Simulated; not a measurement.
# Monolayer SiS2, strain +1 %: surface electronic structure, part 2 of 2

How far below the vacuum do the levels of monolayer SiS2, strain +1 % lie, and where along the normal do they sit?

DFT, PBEsol, plane-wave PAW, scalar-relativistic; PAW set soft_1.

So far: The structure; Relaxing the atoms.

**3. Layer-resolved bands, DOS and potential**

The main run: bands along the zone's path, the projected DOS and the planar potential.

The input, input.yaml:

```yaml
crystal:
  lattice:
    - [8.0263247721, 0.0, 0.0]
    - [0.0, 5.9383668868, 0.0]
    - [0.0, 0.0, 18.0191747658]
  atoms:
    - { symbol: S, position: [0.3537256753, 0.6537371689, 0.5813087165] }
    - { symbol: S, position: [0.1462743247, 0.1537371689, 0.5813087165] }
    - { symbol: S, position: [0.8997650709, 0.6952830226, 0.5778990423] }
    - { symbol: S, position: [0.6002349291, 0.1952830226, 0.5778990423] }
    - { symbol: Si, position: [0.1364382233, 0.8155612633, 0.5387299387] }
    - { symbol: Si, position: [0.3635617767, 0.3155612633, 0.5387299387] }
    - { symbol: Si, position: [0.6364382233, 0.1530407997, 0.4612700613] }
    - { symbol: Si, position: [0.8635617767, 0.6530407997, 0.4612700613] }
    - { symbol: S, position: [0.3997650709, 0.2733190404, 0.4221009577] }
    - { symbol: S, position: [0.1002349291, 0.7733190404, 0.4221009577] }
    - { symbol: S, position: [0.8537256753, 0.3148648941, 0.4186912835] }
    - { symbol: S, position: [0.6462743247, 0.8148648941, 0.4186912835] }
kpoints:
  mp_grid: { grid: [4, 6, 1] }
scf:
  occupations: { method: fermi_dirac, width: 0.02 }
  n_extra_bands: 17
hamiltonian:
  xc: pbesol
  pseudopotentials: { kind: paw, paw: { folder: soft_1 }, xc_functional: pbe }
output:
  forces: true
  write_potential: true
  volumetric_format: []
  dos:
    projected: true
    de: 0.05
    e_range: [-30, 12]
    method: { smearing: { sigma: 0.12, scheme: gaussian } }
  eigenstates:
    kpoints:
      - [0.5, 0.0, 0.0]
      - [0.4375, 0.0, 0.0]
      - [0.375, 0.0, 0.0]
      - [0.3125, 0.0, 0.0]
      - [0.25, 0.0, 0.0]
      - [0.1875, 0.0, 0.0]
      # [... 28 more points ...]
      - [0.5, 0.1, 0.0]
      - [0.5, 0.05, 0.0]
    e_range: [-8.0, 6.0]
    unfold:
      supercell_matrix: [[1, 0, 0], [0, 1, 0], [0, 0, 1]]
      layers:
        axis: 3
        edges: [0.196706, 0.42799, 0.466702, 0.533298, 0.572009, 0.803293]
```

The run is started by

```sh
$ dft run input.yaml --threads 4 --pin off --max-ram 11264MiB --backend cpu --events-out ev --progress --plain --runs-dir out
```

Numbers of over 12 decimals in the logs are rounded to 6 here.

The program printed:

```text
[...]
Crystal: 12 atoms, lattice volume = 858.853 Å³
Basis set: ecut = 420 eV, 16773 PW (Γ), exchange–correlation on 108×80×250 points (8 copies of the dense FFT grid, shifted against one another)
Bands: 49, of which v1, the nominal top of the filled ones, is band 32 counted from 1 (31 counted from 0)
Symmetry: 4 space group operations
[...]
k-points: 12 of 24
[...]
SCF iter   1: F=—  HF=-9574.816178 eV  |F-HF|=—  |Δ(HF+E_count)|=         —  Δρ=2.47e-2  dr2=5.61e0  ethr=3.10e-3  ⟨swp⟩=11.4  Hψ=4150  notcnv=0  defer=36
[...]
SCF iter   9: F=-9572.990427 eV  HF=-9572.990427 eV  |F-HF|=3.80e-9  |Δ(HF+E_count)|=   2.96e-8  Δρ=1.10e-6  dr2=1.26e-8  ethr=1.56e-10  ⟨swp⟩=27.7  Hψ=6854  notcnv=0
SCF 1 converged in 9 iterations: F = -9572.990427 eV  dr2 = 1.26e-8
[...]
NSCF: frozen V_eff on 36 k-points
[...]
SCF converged after 9 iterations
Free energy (F): -9572.990427 eV
[...]
Internal energy: -9572.990427 eV  (E = F + TS)
E sigma→0 (E₀):  -9572.990427 eV
Fermi energy:    -1.793872 eV
[...]
--- Forces (eV/Å), atoms counted from 1 ---
  atom   1  S     -0.00117422    -0.00510697     0.02836382
  atom   2  S      0.00117422    -0.00510697     0.02836382
  atom   3  S      0.01311060    -0.00308042     0.01849825
  atom   4  S     -0.01311060    -0.00308042     0.01849825
  atom   5  Si     0.00206137    -0.00274469     0.01773978
  atom   6  Si    -0.00206137    -0.00274469     0.01773978
  atom   7  Si     0.00206137     0.00274469    -0.01773978
  atom   8  Si    -0.00206137     0.00274469    -0.01773978
  atom   9  S      0.01311060     0.00308042    -0.01849825
  atom  10  S     -0.01311060     0.00308042    -0.01849825
  atom  11  S     -0.00117422     0.00510697    -0.02836382
  atom  12  S      0.00117422     0.00510697    -0.02836382
  max |Σ_I F_I| component: 1.39e-17 eV/Å
--- Band table (eV; the first three rows and the last of 12) ---
  k-point 0: bands = [... 28 lower, -3.7910, -3.7878, -3.7819, -3.6857, -0.0064, 0.4431, 0.5084, 0.6505, ... 13 higher]
  k-point 1: bands = [... 28 lower, -4.0173, -3.8553, -3.7656, -3.7582, 0.0339, 0.3665, 0.4512, 0.7508, ... 13 higher]
  k-point 2: bands = [... 28 lower, -3.8475, -3.8349, -3.7558, -3.7092, -0.0699, 0.1323, 0.3229, 0.7093, ... 13 higher]
  k-point 11: bands = [... 28 lower, -3.8174, -3.8174, -3.4742, -3.4742, 0.5000, 0.5000, 0.5843, 0.5843, ... 13 higher]
```

Run time: 47 s. Hardware: 4 threads of Arm Neoverse V1, shared host; peak memory 1.7 GiB; 3.1 min of CPU time.

Numbers from this step:

* free energy: -9572.9904 eV
* Fermi energy: -1.794 eV
* zero of energy: valence-band maximum
* share of occupied states in no projected shell: 0.0158 of the occupied states in the window
* ionisation potential, upper face: 6.594 eV
* upper vacuum level less the lowest empty level (Kohn–Sham affinity): 3.299 eV
* ionisation potential, lower face: 6.594 eV
* gap on the path: 3.295 eV

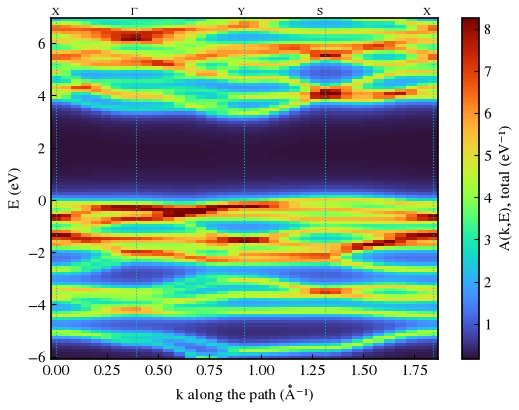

A(k,E), total over k along the path and E. Zero: valence-band maximum.

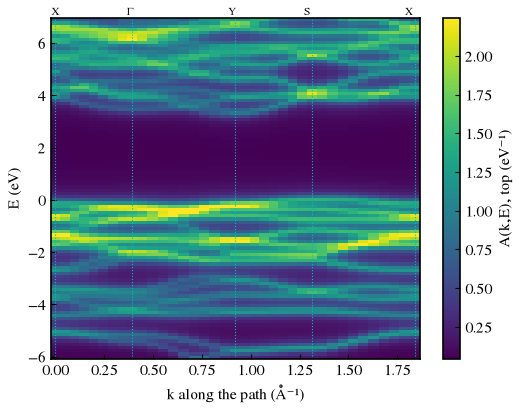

A(k,E), top over k along the path and E. Zero: valence-band maximum.

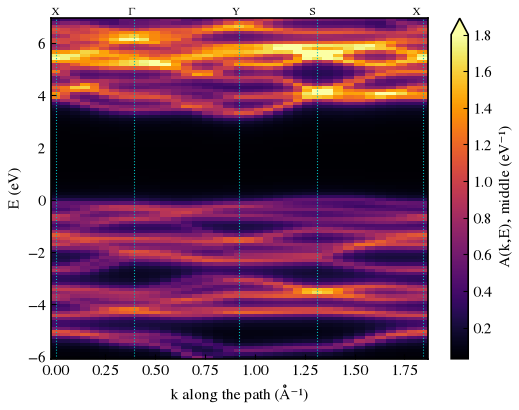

A(k,E), middle over k along the path and E. Zero: valence-band maximum.

Peaks of A(k,E) at the labelled points: for each region the eleven nearest the zero at most, each over 6 % of that point's highest, and the highest may be left out; weight and spread sum the levels within three half widths or 0.3 eV, so near peaks share levels. Peaks of the spectral function, the first 40 of 132 rows:

```csv
point,weight on,E (eV),A (1/eV),weight near the peak,rms spread of levels (eV)
X,total,-4.4,4.831,2,0
X,total,-3.74,5.334,4,0.177
X,total,-3.4,5.318,4,0.177
X,total,-2.66,4.827,2,0
X,total,-1.7,5.96,6,0.18
X,total,-1.36,8.665,6,0.18
X,total,-0.66,8.676,4,0.046
X,total,-0.18,5.202,4,0.227
X,total,4,5.255,4,0.166
X,total,4.32,5.484,4,0.166
X,total,4.9,5.376,2,0
X,top,-4.4,1.017,0.407,0
X,top,-3.74,1.3,0.935,0.177
X,top,-3.4,1.201,0.935,0.177
X,top,-2.66,1.253,0.52,0
X,top,-1.7,1.725,1.701,0.181
X,top,-1.36,2.409,1.701,0.181
X,top,-0.66,2.296,1.051,0.046
X,top,-0.18,1.476,1.113,0.226
X,top,4,1.351,1.004,0.166
X,top,4.32,1.338,1.004,0.166
X,top,4.9,1.256,0.461,0
X,middle,-4.4,0.997,0.414,0
X,middle,-3.74,0.917,0.704,0.177
X,middle,-3.4,0.971,0.704,0.177
X,middle,-2.66,0.896,0.377,0
X,middle,-1.7,0.995,0.869,0.185
X,middle,-1.38,1.138,0.869,0.185
X,middle,-0.66,0.991,0.45,0.046
X,middle,-0.18,0.557,0.418,0.227
X,middle,4,1.513,1.004,0.162
X,middle,4.32,1.168,1.004,0.162
X,middle,4.9,1.262,0.462,0
Γ,total,-5.18,2.916,2,0.135
Γ,total,-4.22,6.284,4,0.197
Γ,total,-3.56,4.573,3,0.141
Γ,total,-2,7.565,5,0.224
Γ,total,-1.48,6.843,3,0.048
Γ,total,-0.72,7.585,6,0.209
Γ,total,-0.3,8.798,6,0.207
```

The DOS has structure finer than the step of the table below, so its rows give means over 2 eV, whole bins alone (the curve runs from -15.9 to 6.51 eV). Peaks (eV: height): total -11.7: 20.2, -1.5: 15.3, -0.7: 15.1, -0.3: 15.8; S 3p -4.3: 7.10, -1.5: 13.6, -0.7: 14.1, -0.3: 15.1; S 3s -13.7: 3.36, -12.4: 3.77, -11.7: 15.0; Si 3p -11.7: 4.79, -4.3: 3.81, 5.2: 5.10, 5.9: 5.57; Si 3s -13.7: 2.20, -7.2: 1.46, -6.7: 1.79, 4.1: 3.25.

Table of DOS by E, zero at the valence-band maximum; means over each step; values in states/eV/cell:

```csv
E (eV),total,S 3p,S 3s,Si 3p,Si 3s
-14,2.03,0.140,1.04,0.159,0.674
-12,5.97,0.107,4.24,1.33,0.262
-10,0,0,0,0,0
-8,0.889,0.372,0.0634,0.0456,0.396
-6,3.07,1.35,0.697,0.220,0.762
-4,5.94,3.61,0.330,1.81,0.0704
-2,7.85,6.48,0.379,0.781,0.0439
0,6.24,5.91,0.0478,0.117,0.0179
2,0,0,0,6.2e-6,0
4,5.83,1.90,0.345,1.53,1.13
```

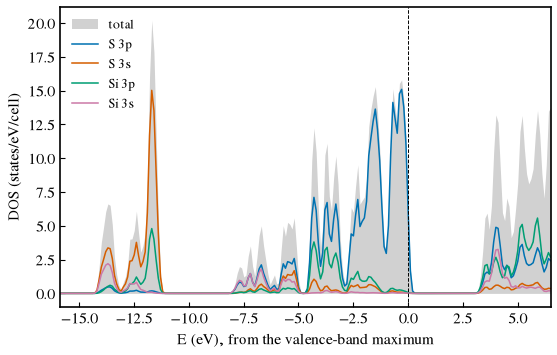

DOS against E.

This run's widths, added to any smearing of the DOS itself: Gaussian 0.2 eV, Lorentzian 0.05 eV plus 0.08 an eV of depth. The intensity by binding energy, zero at the valence-band maximum; values in % of the maximum within 13 eV:

```csv
binding energy (eV),21.2 eV,100 eV,1486.7 eV,5414.7 eV
0,50.1,50.0,31.5,9.05
2,47.2,53.6,40.8,19.0
4,29.3,39.0,31.2,16.7
6,7.75,14.1,21.7,18.0
8,2.84,5.64,9.25,7.78
10,0.356,4.55,10.8,10.7
12,-,35.5,89.0,88.8
14,-,13.8,34.7,33.9
```

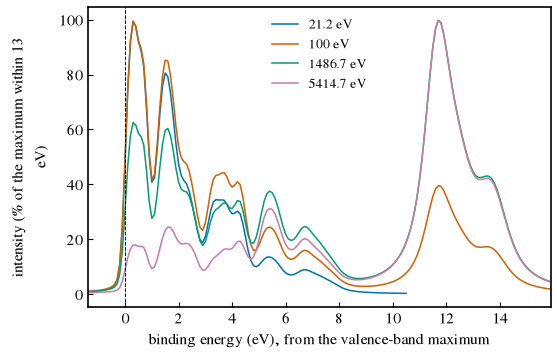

Intensity, plotted against binding energy.

Maxima picked by a test of local sharpness, so broad peaks and shoulders can be missing; peaks within 0.45 eV of a curve's cut are left out. Valence peaks, by row:

```csv
photon energy (eV),binding energy (eV),height (% of the maximum within 13 eV),main shell,its share (%)
21.2,6.72,8.921,S 3p,89.96
21.2,5.37,13.6,S 3p,93.9
21.2,4.22,30.25,S 3p,95.22
21.2,3.62,34.4,S 3p,95.41
21.2,3.42,34.46,S 3p,95.64
21.2,1.52,80.98,S 3p,99.26
21.2,0.3196,100,S 3p,99.79
100,11.72,39.66,S 3s,82.51
100,6.72,16,S 3p,49.35
100,5.37,24.47,S 3p,51.26
100,4.22,41.09,S 3p,68.82
100,3.67,44.44,S 3p,72.45
100,1.52,85.97,S 3p,91.77
100,0.3196,100,S 3p,97.95
1487,13.52,43.1,S 3s,77.91
1487,11.72,100,S 3s,95.27
1487,6.72,24.7,Si 3s,41.95
1487,5.42,37.58,S 3s,56.58
1487,4.22,34.33,S 3p,50.16
1487,3.72,33.41,S 3p,58.12
1487,1.57,60.71,S 3p,78.35
1487,0.3196,62.92,S 3p,94.78
5415,13.52,42.24,S 3s,81.2
5415,11.72,100,S 3s,97.32
5415,6.72,20.24,Si 3s,47.1
5415,5.42,31.3,S 3s,69.39
5415,4.27,19.47,S 3s,68.55
5415,1.62,24.6,S 3s,48.79
5415,0.6196,17.54,S 3p,75.52
5415,0.3196,18.06,S 3p,83.36
```

From the valence-band maximum. The planar mean, electrostatic potential by z:

```csv
z (Å),"planar mean, electrostatic potential (eV)"
0,6.59
1,6.59
2,6.59
3,6.59
4,6.59
5,6.58
6,6.32
7,0.306
8,-5.60
9,0.270
10,-5.45
11,0.0155
12,6.31
13,6.58
14,6.59
15,6.59
16,6.59
17,6.59
```

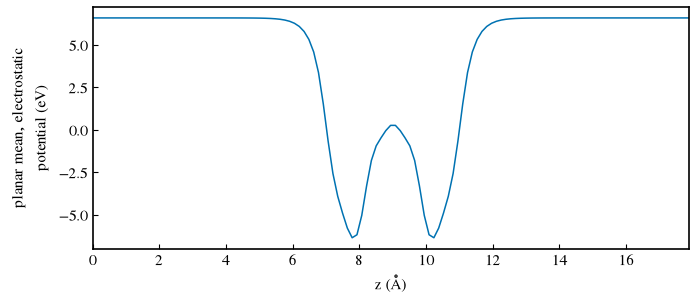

Planar mean, electrostatic potential, plotted against z.

The intensity has structure finer than the step of the table below, so its rows give means over 1 eV, whole bins alone (the curve runs from -15.9 to 1.41 eV). Peaks (eV: height): S K-beta -0.5: 99.9; S K-beta, E along x -1.6: 78.9; S K-beta, E along y -0.5: 125; S K-beta, E along z -1.5: 117; S L2,3 -11.7: 99.7, -5.4: 22.0.

Shapes are the site's partial DOS without matrix elements, which overweights lines from ligand s bands. The intensity by emission energy less the core level's binding energy, zero at the valence-band maximum; means over each step; 7 of 10 lines; values in % of the unpolarised maximum:

```csv
emission energy less the core level's binding energy (eV),S K-beta,"S K-beta, E along x","S K-beta, E along y","S K-beta, E along z","S L2,3",Si K-beta,"Si K-beta, E along x"
-15,0.831,0.805,0.642,1.05,9.63,6.05,7.83
-14,1.56,1.50,1.12,2.06,28.2,14.0,18.8
-13,1.79,1.84,1.42,2.13,45.6,28.8,35.5
-12,1.67,1.75,1.45,1.82,86.8,52.2,56.3
-11,1.41,1.46,1.32,1.44,51.1,34.2,33.3
-10,1.51,1.60,1.62,1.32,12.2,11.8,11.7
-9,2.40,2.57,2.88,1.75,5.35,6.58,6.78
-8,5.59,6.10,7.54,3.13,4.51,7.13,7.67
-7,10.7,12.0,14.0,6.15,8.39,11.5,12.9
-6,14.7,16.2,14.8,13.1,14.5,17.1,18.7
-5,22.5,23.4,19.0,25.3,16.5,38.9,39.8
-4,39.8,45.8,36.8,36.7,11.4,91.5,87.9
-3,45.2,54.6,41.3,39.6,7.59,74.3,59.8
-2,72.6,71.1,59.7,87.0,12.0,52.6,44.7
-1,91.6,74.3,93.2,107,5.31,25.2,23.3
0,66.2,53.1,82.4,63.0,1.63,10.2,10.1
```

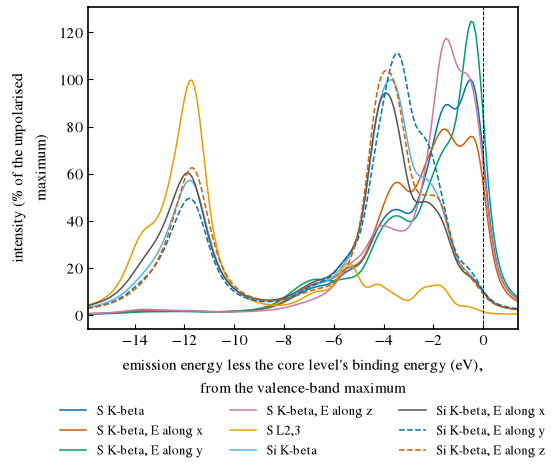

Intensity, plotted against emission energy less the core level's binding energy.

The broadened DOS, unweighted empty DOS has structure finer than the step of the table below, so its rows give means over 0.5 eV, whole bins alone (the curve runs from -0.945 to 5.86 eV). Peaks (eV: height): 4.06: 9.63.

Table of broadened DOS, unweighted empty DOS by E, zero at the valence-band maximum; means over each step:

```csv
E (eV),"broadened DOS, unweighted empty DOS (states/eV/cell)"
2.0,0
2.5,0.00390
3.0,0.513
3.5,4.32
4.0,8.88
4.5,6.80
5.0,8.33
5.5,9.90
```

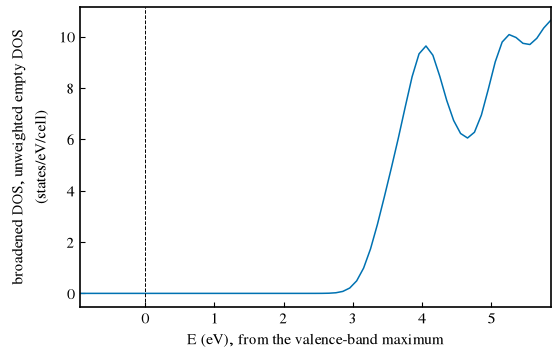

Broadened DOS, unweighted empty DOS against E.

The spectra weight each projected shell by its atomic cross section (Dirac–Hartree–Slater) and angular factor, for linear light with the analyser at 30° from the polarisation. Broadening, on top of any smearing of the DOS itself: a Gaussian of 0.2 eV and a Lorentzian of 0.05 eV plus 0.08 times the binding energy (full widths), Fermi edge at 77 K. Each atom is damped by exp[−depth/(λ cos θ)], θ = 30° from the normal, λ from the universal curve. Curves are cut 10 eV under the photon energy, above any shell that the free atom's threshold puts out of reach, or at the lower edge of the window: 10.5 eV at 21.2 eV, 15.9 eV at 100 eV, 15.9 eV at 1486.7 eV and 15.9 eV at 5414.7 eV. Dipole terms alone, which is rough above 3 keV; no background, satellites or final-state effects.

How the area divides among the shells (%):

```csv
shell,21.2 eV,100 eV,1486.7 eV,5414.7 eV
S 3s,0.0,24.7,57.4,77.0
S 3p,97.6,61.9,30.0,10.0
Si 3s,0.9,5.1,10.2,12.3
Si 3p,1.5,8.3,2.4,0.7
```

Regions along c: top from 10.3 to 14.5 Å, middle from 8.4 to 9.6 Å. The top region's edge passes close to a layer, so the weights are only a guide.

States with weight above 0.08 nearest the zero at X of the zone, within the window kept, -6.3 to 7.0 eV (levels that the program groups as degenerate share a row):

```csv
E (eV),"weight, total","weight, top","weight, middle"
-3.75,2.00,0.50,0.34
-3.40,2.00,0.44,0.37
-2.66,2.00,0.52,0.38
-1.72,2.00,0.59,0.36
-1.41,2.00,0.57,0.28
-1.29,2.00,0.54,0.23
-0.71,2.00,0.51,0.24
-0.62,2.00,0.54,0.21
-0.16,2.00,0.58,0.21
4.00,2.00,0.52,0.62
```

States with weight above 0.08 nearest the zero at Γ of the zone, within the window kept, -6.3 to 7.0 eV (levels that the program groups as degenerate share a row):

```csv
E (eV),"weight, total","weight, top","weight, middle"
-1.56,1.00,0.26,0.15
-1.47,1.00,0.29,0.15
-1.45,1.00,0.31,0.15
-0.76,1.00,0.27,0.11
-0.72,1.00,0.28,0.09
-0.71,1.00,0.26,0.16
-0.32,1.00,0.28,0.11
-0.31,1.00,0.26,0.10
-0.31,1.00,0.28,0.13
-0.21,1.00,0.26,0.10
```

States with weight above 0.08 nearest the zero at Y of the zone, within the window kept, -6.3 to 7.0 eV (levels that the program groups as degenerate share a row):

```csv
E (eV),"weight, total","weight, top","weight, middle"
-3.63,2.00,0.40,0.47
-3.07,2.00,0.47,0.38
-2.33,2.00,0.49,0.39
-2.05,2.00,0.54,0.20
-1.55,2.00,0.61,0.23
-1.52,2.00,0.52,0.34
-0.63,2.00,0.56,0.28
-0.24,2.00,0.55,0.21
-0.20,2.00,0.56,0.14
3.34,2.00,0.39,0.48
```

States with weight above 0.08 nearest the zero at S of the zone, within the window kept, -6.3 to 7.0 eV (levels that the program groups as degenerate share a row):

```csv
E (eV),"weight, total","weight, top","weight, middle"
-3.59,2.00,0.42,0.45
-3.45,2.00,0.44,0.48
-2.29,2.00,0.49,0.28
-2.09,2.00,0.54,0.25
-1.76,2.00,0.61,0.25
-1.17,2.00,0.56,0.33
-0.76,2.00,0.57,0.20
-0.34,2.00,0.53,0.21
0.00,2.00,0.56,0.19
3.97,2.00,0.48,0.36
```

The largest force component on a free atom is 0.028 eV/Å, so the atoms are at rest for these settings too.

**4. What came out**

| Item | Value |
| --- | --- |
| ionisation potential | 6.59 eV |
| electron affinity (Kohn–Sham) | 3.30 eV |

**Reading.** The valence top of monolayer SiS2, strain +1 % lies 6.59 eV below the vacuum and the lowest empty level 3.30 eV. At 21.2 eV the valence spectrum has its highest listed peaks within 10.1 eV at 0.3 eV (S 3p), 1.5 eV (S 3p), 3.4 eV (S 3p), 3.6 eV (S 3p) and 4.2 eV (S 3p). At 1486.7 eV the valence spectrum has its highest listed peaks within 13 eV at 0.3 eV (S 3p), 1.6 eV (S 3p), 4.2 eV (S 3p), 5.4 eV (S 3s) and 11.7 eV (S 3s). The shell named is the one with most of the intensity, cross sections included, not always the one with most states there. In the main run, from 1486.7 eV towards hard X-rays the S 3s share grows by 20 points, as its cross section falls more slowly with photon energy than those of the shells it gains on. The structure comes from a computed Materials Project entry, not from a measurement. The strain counts from the parent's lattice, not from this functional's own. Where the k-mesh misses a band edge that the path finds, ionisation potential and affinity are moved to the path's edges (step: bands). The affinity uses the Kohn–Sham gap, which is too small, so the true affinity is lower and the true ionisation potential usually higher.

[Logs are printed without paths, hosts, clocks, repeated set-up lines and the standing remarks that a program may print on its own settings, such as how far it seeks lower states.]

[Hosts, paths, dates, database ids (printed as entryN), source tags and the programs' standing remarks are cut or masked in the printed files.]

[Maps of the electrostatic potential energy from the program leave out the sawtooth potential of an applied field or a dipole correction, so their vacuum need not be flat; work functions include it.]
